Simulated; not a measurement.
# Co_Al (−2) in a 54-atom cell of AlN (F-43m), part 3 of 3

How does the lattice of AlN (F-43m) respond to Co_Al at charge −2, and which states lie at the filling edge? The model is a cell of 54 host atoms with 1 Al taken out and 1 Co put in.

Plane-wave PAW DFT, r2SCAN; relaxation and single points of a defect supercell at fixed charge in a uniform background.

So far: Starting point; Geometry, r2SCAN; Relaxation.

## 4. Levels and charges at this geometry

Level of this step: plane-wave PAW DFT, r2SCAN; single point of a charged defect supercell on the structure relaxed with r2SCAN; PAW set soft_1.

The relaxed structure is kept and the sampling changed to a 2×2×2 shifted mesh. This run also reports how far each state near the gap is spread.

The sampling is now a 2×2×2 shifted mesh.

qm2.point/input.yaml

```yaml
crystal:
  checkpoint: "../qm2.relax_smeared.run"
  host: checkpoint
total_charge: -2
basis:
  ecutwfc: 500
  xc_grid: 2
hamiltonian:
  xc: r2scan
  pseudopotentials: { kind: paw, paw: { folder: soft_1 } }
kpoints:
  mp_grid: { grid: [2, 2, 2], shift: [0.5, 0.5, 0.5] }
scf:
  occupations: { method: fermi_dirac, width: 0.01 }
  max_iter: 100
output:
  forces: true
  eigenvalues: true
  charged_corrections:
    epsilon: 4.64
    static_epsilon: 8.51
    defect_position: [0.333333, 0.666667, 0.666667]
  eigenstates: { localisation: true }
  populations: true
checkpoint:
  read: "../qm2.relax_smeared.run"
  write: "../qm2.point.run"
  compress: false
  write_wavefunctions: false
  write_every: 100000
```

Launch:

```bash
$ dft run input.yaml --threads 4 --pin off --max-ram 7536MiB --backend cpu --events-out ev --progress --plain --runs-dir out
```

Numbers of over 12 decimals in the logs are rounded to 6 here.

Output:

```text
[...]
crystal.checkpoint: the structure is that of <dir>, a `relax` run, at its step 13: its result, under r2scan at a charge of -2 e; 54 atoms read, 0 with a starting moment; crystal.structure_sha256 for this input is
[...]
Crystal: 54 atoms, lattice volume = 563.102 Å³
Basis set: ecut = 500 eV, 14331 PW (Γ), exchange–correlation on 144×144×144 points (8 copies of the dense FFT grid, shifted against one another)
Bands: 170, of which v1, the nominal top of the filled ones, is band 116 counted from 1 (115 counted from 0)
Symmetry: 1 space group operations
[...]
k-points: 4 of 8 (time reversal used)
[...]
Stability of the state it starts from, as read at its close in the unpolarized treatment: not read negative (Ritz values of 1 − χ₀K, real part plus size of imaginary part, from 1.0 to 3.0, by its mixing steps under no symmetry)
[...]
SCF iter   9: F=-29633.422922 eV  HF=-29633.422922 eV  |F-HF|=3.32e-9  |Δ(HF+E_count)|=   2.42e-8  Δρ=1.13e-6  dr2=6.11e-9  dr2_τ=9.33e-10  ethr=4.31e-11  ⟨swp⟩=11.2  Hψ=3509  notcnv=0
SCF 1 converged in 9 iterations: F = -29633.422922 eV  dr2 = 6.11e-9
[...]
SCF converged after 9 iterations
Free energy (F): -29633.422922 eV
[...]
Internal energy: -29633.422922 eV  (E = F + TS)
E sigma→0 (E₀):  -29633.422922 eV
Fermi energy:    9.963687 eV
[...]
--- Forces (eV/Å), atoms counted from 1 ---
  atom   1  Al     0.04231628     0.05393481     0.02375807
  atom   2  N     -0.04565904    -0.04214199    -0.03972650
  [... 2 atoms left out ...]
  atom   5  Al     0.05314965    -0.01081820    -0.01586838
  [... 7 atoms left out ...]
  atom  13  Al     0.05682297    -0.03927988     0.01446355
  [... 4 atoms left out ...]
  atom  18  N     -0.01702247     0.02541599     0.00600509
  [... 2 atoms left out ...]
  atom  21  Al    -0.01650991    -0.01201994     0.05300340
  [... 1 atom left out ...]
  atom  23  Al     0.08568118     0.03148528     0.08511229
  [... 6 atoms left out ...]
  atom  30  N      0.11759551    -0.09212292     0.11708585
  [... 3 atoms left out ...]
  atom  34  N      0.00565997     0.02525349    -0.01687172
  atom  35  Co    -0.17276911     0.03664806    -0.17507187
  atom  36  N     -0.02438445    -0.08237938    -0.02282772
  [... 14 atoms left out ...]
  atom  51  Al     0.01361362    -0.03945010     0.05652601
  [... 3 atoms left out ...]
  max |Σ_I F_I| component: 2.44e-2 eV/Å
--- Charged-cell corrections in eV (Makov–Payne, q = -2.000 e, ε = 4.640 of the electrons, 8.510 with the ions) ---
[...]
E_corr1          = +2.170906  (monopole, q²α_M/2εL)
  F Makov-Payne    = n/a  (the rows are of the electrons' constant alone; dft place-levels tells what screens the charge)
[...]
--- Band table (eV) ---
[...]
[... further k-points left out ...]
--- Löwdin populations: 54 sites ---
  site symbol       q [e]
     0     Al      1.9094
     1      N      6.0621
  [... 2 atoms left out ...]
     4     Al      1.9794
  [... 7 atoms left out ...]
    12     Al      1.9271
  [... 4 atoms left out ...]
    17      N      6.0428
  [... 2 atoms left out ...]
    20     Al      1.9795
  [... 1 atom left out ...]
    22     Al      2.0135
  [... 6 atoms left out ...]
    29      N      6.1102
  [... 3 atoms left out ...]
    33      N      6.0429
    34     Co     16.1526
    35      N      6.1067
  [... 14 atoms left out ...]
    50     Al      1.9272
  [... 3 atoms left out ...]
  spilling = 0.008438 (of n_electrons = 232.000000)
```

Elapsed: 56 s, on 4 threads of Arm Neoverse V1, shared host; peak memory 2.6 GiB.

The column dr2 measures how far the density is from self-consistency, as an energy; F and HF (Harris–Foulkes) agree once it is small.

Under r2SCAN at a 2×2×2 shifted mesh the largest force component on this structure is 0.18 eV/Å, so it isn't at rest in these settings.

From eigenstates.tsv, first k-point; energies on the run's zero. The participation number counts the atoms that a state is spread over, of 54; bands count from 0.

```
spin  band  energy (eV)  occupation  participation  largest share on  share
both   110        6.808        2.00           14.5               N30   0.15
both   111        7.313        2.00            4.8               N30   0.40
both   112        9.325        2.00            1.7              Co35   0.77
both   113        9.327        2.00            1.4              Co35   0.84
both   114        9.628        2.00            2.0              Co35   0.70
both   115        9.751        2.00            2.7              Co35   0.59
both   116       10.328        0.00            2.2              Co35   0.67
both   117       11.934        0.00           47.0              Al15   0.04
both   118       12.008        0.00           48.9               Al3   0.03
both   119       12.042        0.00           47.8              Al15   0.03
both   120       12.197        0.00           48.2              Co35   0.05
```

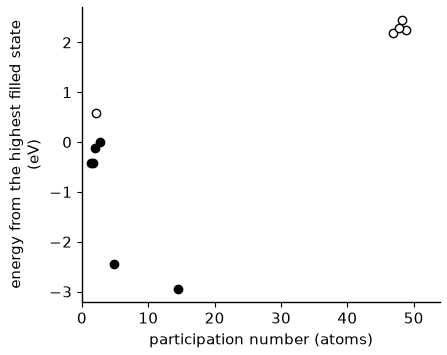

States next to the filling edge at the first k-point: energy against spread. Filled marks are occupied, open marks empty.

Under r2SCAN at the first k-point of a 2×2×2 shifted mesh, the highest filled state is spread over 3 of 54 atoms, and the lowest empty one, 0.58 eV above it, is spread over 2 of 54 atoms.

Löwdin populations of the atoms near the centre, and their excess over far atoms of the same element, which can also hold differences between inequivalent host sites (the log counts sites from 0):

```
atom  distance from the centre (Å)  electrons  excess
Co35                          0.43     16.153       -
 N34                          1.98      6.043  -0.022
 N18                          1.99      6.043  -0.022
 N30                          2.04      6.110   0.045
 N36                          2.10      6.107   0.042
Al21                          3.00      1.980   0.068
Al23                          3.00      2.013   0.102
 Al5                          3.01      1.979   0.068
```

From the caveats of place-levels on the r2SCAN run of this state at a 2×2×2 shifted mesh, each cut to its opening words:

- charge −2: it parts from the run at its places by a charge that spreads by about 1.3 Å along one vector (1.3 Å or more is wide), by its potential at epsilon 4.64, taken [...]
- charge −2: its alignment with the host at atomic sites is doubtful: the mean over the far sites moves by +0.2614 eV from their farther parts to their nearer, more than [...]

## 5. What came out

| Property | Result |
| --- | --- |
| charge | −2 |
| total moment | none, the run has no spin polarisation |
| energy over the lowest state of this charge, uncorrected | 1.47 eV |
| energy gained in the first finished relaxation of this state as set up | 2.57 eV, from the randomly displaced start |
| largest displacement from the ideal sites | 0.43 Å |
| neighbours of Co35 | N 1.89, N 1.96, N 1.96, N 2.45, Al 2.60, Al 2.72, Al 2.72 Å |
| move of Co35 off its site | 0.43 Å |
| highest filled state at the first k-point | spread over 3 of 54 atoms |
| lowest empty state at the first k-point | 0.58 eV above it, spread over 2 of 54 atoms |

What this shows: At charge −2 the cell relaxes by 2.57 eV from its start (a figure that depends in part on that start) in its first finished relaxation; after the last one (r2SCAN) atoms stand up to 0.43 Å from the ideal sites; at the first k-point the highest filled state is spread over 3 of 54 atoms and the lowest empty one lies 0.58 eV above it. place-levels (r2SCAN) holds charge −2 at 2 μB (lowest) and 0 μB (1.46 eV over the lowest), and puts (−1/−2) at 4.21 eV (with band filling) above the valence top, with a gap of 3.92 eV. Another run of this charge, with another spin or start, lies 1.47 eV lower under r2SCAN at a 2×2×2 shifted mesh, so this is not the ground state. The energy fell by 2.571 eV from the randomly displaced start; against the sites as typed, Co35 ends farthest off, by 0.43 Å, once the mean shift is taken out. Fixed occupations did not converge here, and a width of 0.01 eV did. Limits: r2SCAN makes the gap too small and tends to spread out bound carriers; force components of up to 0.18 eV/Å remain in a run at the final settings.

[Logs are printed without paths, hosts, clocks, repeated set-up lines and the standing remarks that a program may print on its own settings, such as how far it seeks lower states.]

[Hosts, paths, dates, database ids (printed as entryN), source tags and the programs' standing remarks are cut or masked in the printed files.]

[A defect's name tells the site on which it was built; relaxed atoms can leave that site.]

[For some hosts the program warned that the k-mesh of the response run may be too coarse for force constants and the static dielectric constant; such warnings are not shown here.]
